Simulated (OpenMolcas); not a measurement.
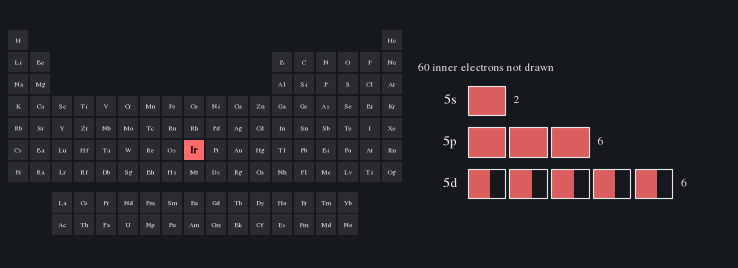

Fig. 1: Left, the place of iridium in the periodic table; right, the outer shells of the leading configuration of the lowest level: a box for each of the 2l + 1 orbitals, shaded by the share of the shell that is filled, with the electron count at the right.

**Multiconfigurational calculation, with input and output: Ir³⁺**

Ir³⁺. Computed at this level: state-averaged MS-CASPT2, IPEA shift 0, imaginary shift 0.1 hartree, closed shells 5s 5p correlated, active space 6 electrons in the shell 5d, basis ANO-RCC-VTZP, DKH2 scalar Hamiltonian, spin-orbit coupling by RASSI with atomic mean-field integrals (OpenMolcas).

Input:
```
&GATEWAY
Coord
1

Ir 0.0 0.0 0.0
Basis=ANO-RCC-VTZP
Group=XYZ
NoMove
AngMom=0.0 0.0 0.0
AMFI
&SEWARD
&RASSCF
FileOrb=start.orb
Symmetry=1
Spin=5
nActEl=6 0 0
Inactive=15 19
Ras2=5 0
CIRoot=5 5 1
SDav=5
CIMx=300
Iter=120 100
PrWF=0.3
OrbListing=Nothing
MaxOrb=0
Atom
>>> COPY $Project.JobIph JOB001
&RASSCF
FileOrb=start.orb
Symmetry=1
Spin=3
nActEl=6 0 0
Inactive=15 19
Ras2=5 0
CIRoot=45 45 1
SDav=45
CIMx=300
Iter=120 100
PrWF=0.3
OrbListing=Nothing
MaxOrb=0
Atom
>>> COPY $Project.JobIph JOB002
&RASSCF
FileOrb=start.orb
Symmetry=1
Spin=1
nActEl=6 0 0
Inactive=15 19
Ras2=5 0
CIRoot=50 50 1
SDav=50
CIMx=300
Iter=120 100
PrWF=0.3
OrbListing=Nothing
MaxOrb=0
Atom
>>> COPY $Project.JobIph JOB003
&RASSI
NrOfJobIphs=3 5 45 50
1 2 3 4 5
1 2 3 4 5 6 7 8 9 10 11 12 13 14 15 16 17 18 19 20 21 22 23 24 25 26 27
28 29 30 31 32 33 34 35 36 37 38 39 40 41 42 43 44 45
1 2 3 4 5 6 7 8 9 10 11 12 13 14 15 16 17 18 19 20 21 22 23 24 25 26 27
28 29 30 31 32 33 34 35 36 37 38 39 40 41 42 43 44 45 46 47 48 49 50
IphNames
JOB001
JOB002
JOB003
EJob
SpinOrbit
DIPRint=1.0
SOCoupling=1000.0
Subsets=2
MEES
Property=10
'ANGMOM' 1 'ANGMOM' 2 'ANGMOM' 3 'MLTPL  1' 1 'MLTPL  1' 2 'MLTPL  1' 3
'AMFI' 1 'AMFI' 2 'AMFI' 3 'MLTPL  2' 6
SOProperty=3
'ANGMOM' 1 'ANGMOM' 2 'ANGMOM' 3
>>> COPY JOB001 $Project.JobIph
&CASPT2
Multistate=5 1 2 3 4 5
Frozen=14 16
IPEA=0.0
Imaginary=0.1
MaxIter=60
WThr=0.0 0.3 0.05
PrWF=0.5
NoMix
>>> COPY JOB002 $Project.JobIph
&CASPT2
Multistate=45 1 2 3 4 5 6 7 8 9 10 11 12 13 14 15 16 17 18 19 20 21 22
23 24 25 26 27 28 29 30 31 32 33 34 35 36 37 38 39 40 41 42 43 44 45
Frozen=14 16
IPEA=0.0
Imaginary=0.1
MaxIter=60
WThr=0.0 0.3 0.05
PrWF=0.5
NoMix
>>> COPY JOB003 $Project.JobIph
&CASPT2
Multistate=50 1 2 3 4 5 6 7 8 9 10 11 12 13 14 15 16 17 18 19 20 21 22
23 24 25 26 27 28 29 30 31 32 33 34 35 36 37 38 39 40 41 42 43 44 45 46
47 48 49 50
Frozen=14 16
IPEA=0.0
Imaginary=0.1
MaxIter=60
WThr=0.0 0.3 0.05
PrWF=0.5
NoMix
```

The file start.orb holds starting orbitals from an earlier step. A driver script formed the levels outside the program, from RASSI's spin-orbit matrix and the CASPT2 energies (for multi-state variants, the effective Hamiltonian), averaged over the components of each term or state. The log and the time are those of the CASPT2 step.

Launched with:
```bash
OMP_NUM_THREADS=1 MOLCAS_MEM=1689 MOLCAS_PROJECT=a pymolcas a.inp > a.log  # once for each step of the input, in one work folder
```

The program's output (extracts):
```
--- CASPT2 ---
Orbital specifications:
      -----------------------

      Symmetry species                           1   2
                                                ag  au
      Frozen orbitals                           14  16
      Inactive orbitals                          1   3
      Active orbitals                            5   0
      Secondary orbitals                        22  23
      Deleted orbitals                           0   0
      Number of basis functions                 42  42
Type of calculation                        MS-CASPT2
      Fock operator                              state-specific
      IPEA shift                                 0.00
      Real shift                                 0.00
      Imaginary shift                            0.10
      The input orbitals will be transformed to quasi-canonical
Reference energy:      -17808.7795742051
      E2 (Non-variational):      -0.3467558324
      Shift correction:          -0.0001694466
      E2 (Variational):          -0.3469252790
      Total energy:          -17809.1264994840
      Residual norm:              0.0000003555
      Reference weight:           0.94062
      Contributions to the CASPT2 correlation energy
      Active & Virtual Only:         -0.1001306682
      One Inactive Excited:          -0.1666215962
      Two Inactive Excited:          -0.0800035680
Reference energy:      -17808.7795742051
      E2 (Non-variational):      -0.3467997853
      Shift correction:          -0.0001781111
      E2 (Variational):          -0.3469778965
      Total energy:          -17809.1265521015
      Residual norm:              0.0000004280
      Reference weight:           0.94041
      Contributions to the CASPT2 correlation energy
      Active & Virtual Only:         -0.1001770412
      One Inactive Excited:          -0.1666190958
      Two Inactive Excited:          -0.0800036483
::    CASPT2 Root  1     Total energy: -17809.12649948
::    CASPT2 Root  2     Total energy: -17809.12655210
::    CASPT2 Root  3     Total energy: -17809.12654990
::    CASPT2 Root  4     Total energy: -17809.12652351
::    CASPT2 Root  5     Total energy: -17809.12654976
::    MS-CASPT2 Root  1     Total energy: -17809.12656098
::    MS-CASPT2 Root  2     Total energy: -17809.12655491
::    MS-CASPT2 Root  3     Total energy: -17809.12654912
::    MS-CASPT2 Root  4     Total energy: -17809.12654096
::    MS-CASPT2 Root  5     Total energy: -17809.12646879
--- CASPT2 ---
Orbital specifications:
      -----------------------

      Symmetry species                           1   2
                                                ag  au
      Frozen orbitals                           14  16
      Inactive orbitals                          1   3
      Active orbitals                            5   0
      Secondary orbitals                        22  23
      Deleted orbitals                           0   0
      Number of basis functions                 42  42
Type of calculation                        MS-CASPT2
      Fock operator                              state-specific
      IPEA shift                                 0.00
      Real shift                                 0.00
      Imaginary shift                            0.10
      The input orbitals will be transformed to quasi-canonical
Reference energy:      -17808.6982568322
      E2 (Non-variational):      -0.3566448210
      Shift correction:          -0.0001614992
      E2 (Variational):          -0.3568063202
      Total energy:          -17809.0550631524
      Residual norm:              0.0000000416
      Reference weight:           0.93852
      Contributions to the CASPT2 correlation energy
      Active & Virtual Only:         -0.1048178370
      One Inactive Excited:          -0.1746094377
      Two Inactive Excited:          -0.0772175463
Reference energy:      -17808.6982568322
      E2 (Non-variational):      -0.3566824482
      Shift correction:          -0.0001616336
      E2 (Variational):          -0.3568440819
      Total energy:          -17809.0551009141
      Residual norm:              0.0000000317
      Reference weight:           0.93850
      Contributions to the CASPT2 correlation energy
      Active & Virtual Only:         -0.1048414822
      One Inactive Excited:          -0.1746241928
      Two Inactive Excited:          -0.0772167732
::    CASPT2 Root  1     Total energy: -17809.05506315
::    CASPT2 Root  2     Total energy: -17809.05510091
::    CASPT2 Root  3     Total energy: -17809.05504303
::    CASPT2 Root  4     Total energy: -17809.05499948
::    CASPT2 Root  5     Total energy: -17809.05509266
::    CASPT2 Root  6     Total energy: -17809.05502866
::    CASPT2 Root  7     Total energy: -17809.05510750
::    CASPT2 Root  8     Total energy: -17809.05498141
::    CASPT2 Root  9     Total energy: -17809.05511171
::    CASPT2 Root 10     Total energy: -17809.05499200
::    CASPT2 Root 11     Total energy: -17809.05506522
::    CASPT2 Root 12     Total energy: -17809.05242978
::    CASPT2 Root 13     Total energy: -17809.05242978
::    CASPT2 Root 14     Total energy: -17809.05242978
::    CASPT2 Root 15     Total energy: -17809.05047631
::    CASPT2 Root 16     Total energy: -17809.05037751
::    CASPT2 Root 17     Total energy: -17809.05033306
::    CASPT2 Root 18     Total energy: -17809.05064151
::    CASPT2 Root 19     Total energy: -17809.05035976
::    CASPT2 Root 20     Total energy: -17809.05051400
::    CASPT2 Root 21     Total energy: -17809.05028726
::    CASPT2 Root 22     Total energy: -17809.04401984
::    CASPT2 Root 23     Total energy: -17809.04388280
::    CASPT2 Root 24     Total energy: -17809.04388941
::    CASPT2 Root 25     Total energy: -17809.04380281
::    CASPT2 Root 26     Total energy: -17809.04391829
::    CASPT2 Root 27     Total energy: -17809.04363299
::    CASPT2 Root 28     Total energy: -17809.04384782
::    CASPT2 Root 29     Total energy: -17809.04364446
::    CASPT2 Root 30     Total energy: -17809.04403516
--- CASPT2 ---
Orbital specifications:
      -----------------------

      Symmetry species                           1   2
                                                ag  au
      Frozen orbitals                           14  16
      Inactive orbitals                          1   3
      Active orbitals                            5   0
      Secondary orbitals                        22  23
      Deleted orbitals                           0   0
      Number of basis functions                 42  42
Type of calculation                        MS-CASPT2
      Fock operator                              state-specific
      IPEA shift                                 0.00
      Real shift                                 0.00
      Imaginary shift                            0.10
      The input orbitals will be transformed to quasi-canonical
Reference energy:      -17808.6576937053
      E2 (Non-variational):      -0.3594068850
      Shift correction:          -0.0001594483
      E2 (Variational):          -0.3595663333
      Total energy:          -17809.0172600386
      Residual norm:              0.0000000454
      Reference weight:           0.93806
      Contributions to the CASPT2 correlation energy
      Active & Virtual Only:         -0.1064522277
      One Inactive Excited:          -0.1772645839
      Two Inactive Excited:          -0.0756900734
Reference energy:      -17808.6576937053
      E2 (Non-variational):      -0.3579695436
      Shift correction:          -0.0001532109
      E2 (Variational):          -0.3581227545
      Total energy:          -17809.0158164599
      Residual norm:              0.0000000557
      Reference weight:           0.93877
      Contributions to the CASPT2 correlation energy
      Active & Virtual Only:         -0.1055970734
      One Inactive Excited:          -0.1767548412
      Two Inactive Excited:          -0.0756176290
::    CASPT2 Root  1     Total energy: -17809.01726004
::    CASPT2 Root  2     Total energy: -17809.01581646
::    CASPT2 Root  3     Total energy: -17809.01681062
::    CASPT2 Root  4     Total energy: -17809.01774745
::    CASPT2 Root  5     Total energy: -17809.01726708
::    CASPT2 Root  6     Total energy: -17809.01749934
::    CASPT2 Root  7     Total energy: -17809.01644587
::    CASPT2 Root  8     Total energy: -17809.01678495
::    CASPT2 Root  9     Total energy: -17809.01720816
::    CASPT2 Root 10     Total energy: -17809.01732060
::    CASPT2 Root 11     Total energy: -17809.01773479
::    CASPT2 Root 12     Total energy: -17809.01694402
::    CASPT2 Root 13     Total energy: -17809.01675350
::    CASPT2 Root 14     Total energy: -17809.01816774
::    CASPT2 Root 15     Total energy: -17809.01846163
::    CASPT2 Root 16     Total energy: -17809.01864260
::    CASPT2 Root 17     Total energy: -17809.01803828
::    CASPT2 Root 18     Total energy: -17809.01857002
::    CASPT2 Root 19     Total energy: -17809.01889777
::    CASPT2 Root 20     Total energy: -17809.01875280
::    CASPT2 Root 21     Total energy: -17809.01851896
::    CASPT2 Root 22     Total energy: -17809.01882522
::    CASPT2 Root 23     Total energy: -17809.01269276
::    CASPT2 Root 24     Total energy: -17808.99166641
::    CASPT2 Root 25     Total energy: -17808.99176916
::    CASPT2 Root 26     Total energy: -17808.99179674
::    CASPT2 Root 27     Total energy: -17808.99164662
::    CASPT2 Root 28     Total energy: -17808.99165926
::    CASPT2 Root 29     Total energy: -17808.97994783
::    CASPT2 Root 30     Total energy: -17808.98031616
```

Spin-orbit levels, grouped by J and assigned:

| Configuration | Level | E (cm⁻¹) | LS purity (%) | Landé g |
| --- | --- | --- | --- | --- |
| 5d⁶ | ⁵D₄ | 0 | 82 | 1.448 |
| 5d⁶ | ⁵D₂ | 5,387 | 60 | 1.448 |
| 5d⁶ | ⁵D₃ | 6,128 | 91 | 1.471 |
| 5d⁶ | ⁵D₁ | 9,029 | 81 | 1.464 |
| 5d⁶ | ⁵D₀ | 9,247 | 76 | – |
| 5d⁶ | J = 4 (even, mixed) | 14,900 | 24 | 1.066 |
| 5d⁶ | J = 5 (even, mixed) | 18,760 | 53 | 1.122 |
| 5d⁶ | ³H₆ | 19,450 | 85 | 1.142 |
| 5d⁶ | J = 2 (even, mixed) | 19,570 | 41 | 1.407 |
| 5d⁶ | J = 3 (even, mixed) | 21,760 | 51 | 1.005 |
| 5d⁶ | ³F₂ | 22,520 | 72 | 0.805 |
| 5d⁶ | ¹S₀ | 25,750 | 61 | – |
| 5d⁶ | ³H₄ | 26,450 | 56 | 1.005 |
| 5d⁶ | ³D₁ | 27,210 | 73 | 0.772 |
| 5d⁶ | ³D₂ | 28,530 | 68 | 1.188 |
| 5d⁶ | ³G₄ | 28,820 | 63 | 1.073 |
| 5d⁶ | J = 5 (even, mixed) | 29,250 | 53 | 1.112 |
| 5d⁶ | ³D₃ | 29,900 | 74 | 1.288 |
| 5d⁶ | ³G₃ | 31,660 | 58 | 0.899 |
| 5d⁶ | ¹I₆ | 34,450 | 85 | 1.025 |
| 5d⁶ | ³P₀ | 34,590 | 81 | – |
| 5d⁶ | ³P₁ | 34,920 | 70 | 1.290 |
| 5d⁶ | ¹F₃ | 36,940 | 65 | 1.021 |
| 5d⁶ | ¹G₄ | 38,640 | 57 | 1.023 |
| 5d⁶ | ¹D₂ | 40,430 | 59 | 1.059 |
| 5d⁶ | ³P₁ | 43,910 | 88 | 1.476 |
| 5d⁶ | ³F₄ | 48,190 | 82 | 1.211 |
| 5d⁶ | ³F₂ | 48,780 | 89 | 0.712 |
| 5d⁶ | J = 0 (even, mixed) | 51,070 | 48 | – |
| 5d⁶ | ³P₂ | 54,020 | 75 | 1.383 |
| 5d⁶ | ³F₃ | 54,510 | 61 | 1.068 |
| 5d⁶ | ¹G₄ | 56,000 | 83 | 1.026 |
| 5d⁶ | ¹D₂ | 67,400 | 96 | 1.001 |
| 5d⁶ | ¹S₀ | 87,220 | 95 | – |

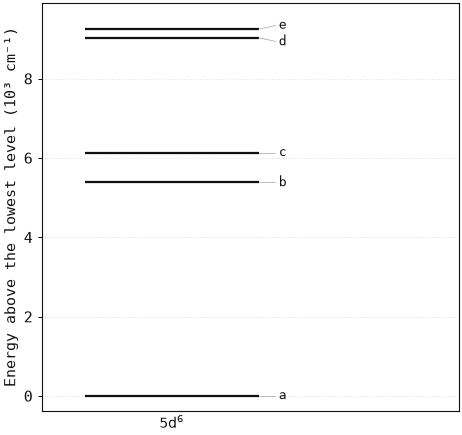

Fig. 2: The lowest computed levels of Ir³⁺ (iridium, Z = 77), 5 of them lettered. a: 5d⁶ ⁵D₄ at 0; b: 5d⁶ ⁵D₂ at 5,390 cm⁻¹; c: 5d⁶ ⁵D₃ at 6,130 cm⁻¹; d: 5d⁶ ⁵D₁ at 9,030 cm⁻¹; e: 5d⁶ ⁵D₀ at 9,250 cm⁻¹.

Results in brief:

```tsv
quantity	value
outcome	converged; degenerate states are split by up to 491 cm⁻¹
lowest level	5d⁶ ⁵D₄
first excited level	5d⁶ ⁵D₂, 5,387 cm⁻¹
energy of the lowest spin-free term	−17809.12653 hartree
energy of the lowest spin-orbit level	−17809.16381 hartree
CASPT2 correlation energy	−0.3470 hartree
largest spread among components of a term	490.9 cm⁻¹
lowest reference weight	0.913
hardware	1 thread of Arm Neoverse V1, 24 GiB of memory available, shared host
wall time	28 s
```

Notes:

The components of ¹I, which symmetry makes degenerate, are split by 491 cm⁻¹ in CASPT2, and those of 9 more by over 50 cm⁻¹. This is an artefact; the levels of such states rest on averages and are uncertain by about as much. Limits: only configurations of the active space are included.
